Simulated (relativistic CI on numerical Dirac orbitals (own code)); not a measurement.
# Ions with 64 electrons, Pt¹⁴⁺ to Bi¹⁹⁺: levels along an isoelectronic sequence, part 2 of 2

Aim: follow the lowest levels of 64-electron ions as the nuclear charge grows, with one list of configurations.

Calculated with an in-house relativistic CI code, version 4; Dirac-Coulomb-Breit CI, KLI orbitals optimised for each configuration. Earlier steps stand in the parts before.

## Step 5: Tl¹⁷⁺ (Z = 81)

Input settings:

```ini
atom Tl  Z=81  charge=17  electrons=64
nucleus A=205  rms_radius_fm=5.4759
hamiltonian dirac-coulomb  breit=on  qed=on  c_scale=1
orbitals kli  potential=per-configuration
slater_scale 1
correlation none
mixing on
configurations
  [Kr] 4d10 4f14 5s2 5p2
  [Kr] 4d10 4f13 5s2 5p3
  [Kr] 4d10 4f14 5s 5p3
  [Kr] 4d10 4f14 5s2 5p 5d
  [Xe] 4f10
  [Xe] 4f9 6s
  [Kr] 4d10 4f14 5s 5p2 5d
end
```

Result record:

```text
{
  "status": "converged",
  "levels [i, E_cm, J2, conf, term, w_term, jj, w_jj, g, tau_s]": [
    [0, 0, 0, "4f14 5s2 5p2", "3P", 0.7374, "5p1/2^2", 0.9892, "-", "-"],
    [1, 191816.15, 2, "4f14 5s2 5p2", "3P", 0.9924, "5p1/2 5p3/2", 0.9924, 1.5, 1.099e-05],
    [2, 209529.22, 4, "4f14 5s2 5p2", "1D", 0.6011, "5p1/2 5p3/2", 0.9879, 1.195, 0.0002229],
    [3, 418842.73, 4, "4f14 5s2 5p2", "3P", 0.6004, "5p3/2^2", 0.9865, 1.303, 5.185e-06],
    [4, 465420.62, 0, "4f14 5s2 5p2", "1S", 0.7411, "5p3/2^2", 0.9889, "-", 3.203e-06],
    [5, 539952.87, 4, "4f14 5s 5p3", "5S*", 0.4255, "5s 5p3/2", 0.9215, 1.645, 1.717e-10],
    [6, 602385.11, 2, "4f14 5s 5p3", "3D*", 0.4412, "5s 5p3/2", 0.8796, 0.9794, 1.343e-11],
    [7, 660947.76, 10, "4f13 5s2 5p3", "3G", 0.4966, "4f7/2^7 5p3/2", 0.9883, 1.22, "-"],
    [8, 665227.33, 4, "4f13 5s2 5p3", "3D", 0.3448, "4f7/2^7 5p3/2", 0.9494, 1.059, 1.9e-06],
    [9, 670150.24, 6, "4f13 5s2 5p3", "3F", 0.3876, "4f7/2^7 5p3/2", 0.9813, 1.136, 2.007e-05],
    [10, 678202.7, 8, "4f13 5s2 5p3", "3F", 0.4849, "4f7/2^7 5p3/2", 0.9805, 1.201, 0.002659],
    [11, 693380.31, 2, "4f13 5s2 5p3", "3D", 0.5818, "4f5/2^5 4f7/2^8 5p3/2", 0.9908, 0.4404, 8.007e-06],
    [12, 705283.4, 8, "4f13 5s2 5p3", "3G", 0.2582, "4f5/2^5 4f7/2^8 5p3/2", 0.989, 1.058, 2.705e-05],
    [13, 711391.99, 4, "4f13 5s2 5p3", "3F", 0.5277, "4f5/2^5 4f7/2^8 5p3/2", 0.9404, 0.8407, 3.968e-06],
    "... 26 more rows left out ..."
  ],
  "n_levels_all": 626,
  "total_energy [Ha]": -20135.329185,
  "configurations [conf, odd, states, E_av_cm, breit_Ha, qed_Ha, corr_Ha]": [
    ["4f14 5s2 5p2", 0, 15, 288244, 23.61, 16.28, "-"],
    ["4f13 5s2 5p3", 0, 280, 906382, 23.63, 16.28, "-"],
    ["4f14 5s 5p3", 1, 40, 798868, 23.61, 16.26, "-"],
    ["4f14 5s2 5p 5d", 1, 60, 964401, 23.59, 16.28, "-"],
    ["4f10 5s2 5p6", 0, 1001, 3.19216e+06, 23.69, 16.29, "-"],
    ["4f9 5s2 5p6 6s", 1, 4004, 5.45746e+06, 23.7, 16.3, "-"],
    ["4f14 5s 5p2 5d", 0, 300, 1.45758e+06, 23.6, 16.26, "-"]
  ]
}
```

It took 1 s on 1 thread of Intel Xeon Platinum 8259CL at 2.50GHz (Skylake/Cascade Lake), shared host.

## Step 6: Pb¹⁸⁺ (Z = 82)

The settings differ from step 5 so:

```diff
@@ -1,3 +1,3 @@
-atom Tl  Z=81  charge=17  electrons=64
-nucleus A=205  rms_radius_fm=5.4759
+atom Pb  Z=82  charge=18  electrons=64
+nucleus A=208  rms_radius_fm=5.5012
 hamiltonian dirac-coulomb  breit=on  qed=on  c_scale=1
```

Result record:

```text
{
  "status": "converged",
  "levels [i, E_cm, J2, conf, term, w_term, jj, w_jj, g, tau_s]": [
    [0, 0, 0, "4f14 5s2 5p2", "3P", 0.7329, "5p1/2^2", 0.9904, "-", "-"],
    [1, 213094.94, 2, "4f14 5s2 5p2", "3P", 0.9928, "5p1/2 5p3/2", 0.9928, 1.5, 8.082e-06],
    [2, 231372.19, 4, "4f14 5s2 5p2", "1D", 0.6056, "5p1/2 5p3/2", 0.989, 1.193, 0.000151],
    [3, 462469.5, 4, "4f14 5s2 5p2", "3P", 0.6048, "5p3/2^2", 0.9877, 1.305, 3.859e-06],
    [4, 509978.97, 0, "4f14 5s2 5p2", "1S", 0.7363, "5p3/2^2", 0.99, "-", 2.453e-06],
    [5, 577473.42, 4, "4f14 5s 5p3", "5S*", 0.4094, "5s 5p3/2", 0.9292, 1.634, 1.5e-10],
    [6, 641729.02, 2, "4f14 5s 5p3", "3D*", 0.4305, "5s 5p3/2", 0.8891, 0.9907, 1.145e-11],
    [7, 768211.43, 10, "4f13 5s2 5p3", "3G", 0.4995, "4f7/2^7 5p3/2", 0.9899, 1.218, "-"],
    [8, 772449.45, 4, "4f13 5s2 5p3", "3D", 0.3425, "4f7/2^7 5p3/2", 0.9552, 1.059, 6.079e-07],
    [9, 773352.01, 4, "4f14 5s 5p3", "3D*", 0.448, "5s 5p1/2 5p3/2^2", 0.8715, 1.514, 1.962e-10],
    [10, 777740.87, 6, "4f13 5s2 5p3", "3F", 0.3846, "4f7/2^7 5p3/2", 0.9837, 1.136, 4.757e-06],
    [11, 786071.37, 8, "4f13 5s2 5p3", "3F", 0.4872, "4f7/2^7 5p3/2", 0.9832, 1.198, 0.001579],
    [12, 800288.89, 4, "4f14 5s2 5p 5d", "3F*", 0.6237, "5p1/2 5d3/2", 0.8911, 0.8216, 1.887e-09],
    [13, 803971.87, 2, "4f13 5s2 5p3", "3D", 0.5846, "4f5/2^5 4f7/2^8 5p3/2", 0.9919, 0.4443, 2.587e-06],
    "... 26 more rows left out ..."
  ],
  "n_levels_all": 626,
  "total_energy [Ha]": -20757.795481,
  "configurations [conf, odd, states, E_av_cm, breit_Ha, qed_Ha, corr_Ha]": [
    ["4f14 5s2 5p2", 0, 15, 317299, 24.66, 17.04, "-"],
    ["4f13 5s2 5p3", 0, 280, 1.03751e+06, 24.68, 17.04, "-"],
    ["4f14 5s 5p3", 1, 40, 858500, 24.66, 17.03, "-"],
    ["4f14 5s2 5p 5d", 1, 60, 1.02972e+06, 24.65, 17.04, "-"],
    ["4f10 5s2 5p6", 0, 1001, 3.64731e+06, 24.75, 17.06, "-"],
    ["4f9 5s2 5p6 6s", 1, 4004, 6.12338e+06, 24.76, 17.07, "-"],
    ["4f14 5s 5p2 5d", 0, 300, 1.55293e+06, 24.65, 17.03, "-"]
  ]
}
```

Wall time 1.1 s (1 thread of Intel Xeon Platinum 8259CL at 2.50GHz (Skylake/Cascade Lake), shared host).

## Step 7: Bi¹⁹⁺ (Z = 83)

The settings differ from step 6 so:

```diff
@@ -1,3 +1,3 @@
-atom Pb  Z=82  charge=18  electrons=64
-nucleus A=208  rms_radius_fm=5.5012
+atom Bi  Z=83  charge=19  electrons=64
+nucleus A=209  rms_radius_fm=5.5211
 hamiltonian dirac-coulomb  breit=on  qed=on  c_scale=1
```

Result record:

```text
{
  "status": "converged",
  "levels [i, E_cm, J2, conf, term, w_term, jj, w_jj, g, tau_s]": [
    [0, 0, 0, "4f14 5s2 5p2", "3P", 0.7287, "5p1/2^2", 0.9914, "-", "-"],
    [1, 235953.92, 2, "4f14 5s2 5p2", "3P", 0.9932, "5p1/2 5p3/2", 0.9932, 1.5, 6.003e-06],
    [2, 254776.44, 4, "4f14 5s2 5p2", "1D", 0.6098, "5p1/2 5p3/2", 0.9899, 1.191, 0.0001035],
    [3, 509232.82, 4, "4f14 5s2 5p2", "3P", 0.6089, "5p3/2^2", 0.9886, 1.307, 2.894e-06],
    [4, 557681.19, 0, "4f14 5s2 5p2", "1S", 0.7319, "5p3/2^2", 0.9909, "-", 1.888e-06],
    [5, 616682.59, 4, "4f14 5s 5p3", "3P*", 0.4069, "5s 5p3/2", 0.9359, 1.624, 1.323e-10],
    [6, 682746.59, 2, "4f14 5s 5p3", "3D*", 0.4206, "5s 5p3/2", 0.8975, 1.001, 9.83e-12],
    [7, 832874.98, 4, "4f14 5s 5p3", "3D*", 0.4396, "5s 5p1/2 5p3/2^2", 0.861, 1.51, 2.22e-10],
    [8, 849784.48, 4, "4f14 5s2 5p 5d", "3F*", 0.6412, "5p1/2 5d3/2", 0.9067, 0.8191, 9.693e-10],
    [9, 870799.53, 6, "4f14 5s 5p3", "3D*", 0.8222, "5s 5p1/2 5p3/2^2", 0.8222, 1.312, 2.035e-10],
    [10, 880291, 10, "4f13 5s2 5p3", "3G", 0.502, "4f7/2^7 5p3/2", 0.9912, 1.216, 731.4],
    [11, 884504.95, 4, "4f13 5s2 5p3", "3D", 0.3403, "4f7/2^7 5p3/2", 0.9601, 1.058, 2.346e-07],
    [12, 890145.77, 6, "4f13 5s2 5p3", "3F", 0.3818, "4f7/2^7 5p3/2", 0.9858, 1.136, 1.563e-06],
    [13, 898749.41, 8, "4f13 5s2 5p3", "3F", 0.489, "4f7/2^7 5p3/2", 0.9854, 1.196, 0.0007381],
    "... 26 more rows left out ..."
  ],
  "n_levels_all": 626,
  "total_energy [Ha]": -21392.109968,
  "configurations [conf, odd, states, E_av_cm, breit_Ha, qed_Ha, corr_Ha]": [
    ["4f14 5s2 5p2", 0, 15, 348456, 25.75, 17.83, "-"],
    ["4f13 5s2 5p3", 0, 280, 1.17515e+06, 25.77, 17.84, "-"],
    ["4f14 5s 5p3", 1, 40, 921416, 25.75, 17.82, "-"],
    ["4f14 5s2 5p 5d", 1, 60, 1.09782e+06, 25.74, 17.83, "-"],
    ["4f10 5s2 5p6", 0, 1001, 4.12182e+06, 25.84, 17.85, "-"],
    ["4f9 5s2 5p6 6s", 1, 4004, 6.8154e+06, 25.85, 17.86, "-"],
    ["4f14 5s 5p2 5d", 0, 300, 1.65223e+06, 25.74, 17.82, "-"]
  ]
}
```

It took 1 s on 1 thread of Intel Xeon Platinum 8259CL at 2.50GHz (Skylake/Cascade Lake), shared host.

## Step 8: Along the sequence

```
  ion       lowest level  LS (%)  jj (%)  excitation 1 (cm⁻¹)  excitation 2 (cm⁻¹)  excitation 3 (cm⁻¹)
Pt¹⁴⁺  5p2 [5p1/2^2] J=0      75      98               136680               152492               305099
Au¹⁵⁺  5p2 [5p1/2^2] J=0      75      99               153685               170183               340335
Hg¹⁶⁺  5p2 [5p1/2^2] J=0      74      99               172038               189162               378187
Tl¹⁷⁺  5p2 [5p1/2^2] J=0      74      99               191816               209529               418843
Pb¹⁸⁺  5p2 [5p1/2^2] J=0      73      99               213095               231372               462470
Bi¹⁹⁺  5p2 [5p1/2^2] J=0      73      99               235954               254776               509233
```

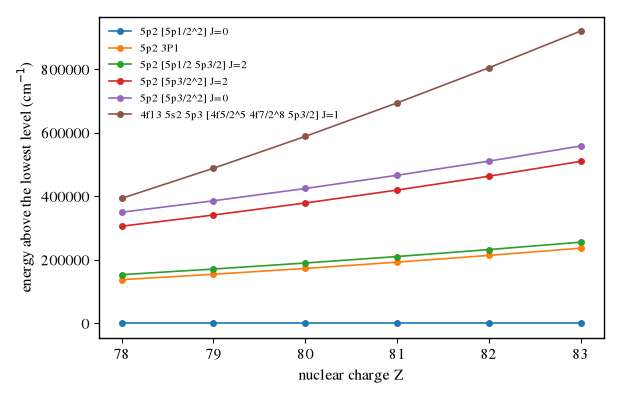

Levels followed by their labels along the sequence.

## Step 9: Summary of results

This closing draws on all 2 parts.

```
                        quantity                  value
         lowest level, first ion      5p2 [5p1/2^2] J=0
          lowest level, last ion      5p2 [5p1/2^2] J=0
     changes of the lowest level                   none
             interval 3P0 to 3P1  136700 to 236000 cm⁻¹
mean jj purity of the low levels             97 to 96 %
```

**Reading.** The lowest level stays 5p2 [5p1/2^2] J=0 throughout. The fine-structure interval of 5p2 3P grows as about Z to the power 8.8 over this range, steeper than the fourth power of a bare nucleus, since the screened charge grows faster than Z and higher orders in (Zα)² add to it. Only the listed configurations are in the model, so lower levels can be missing.
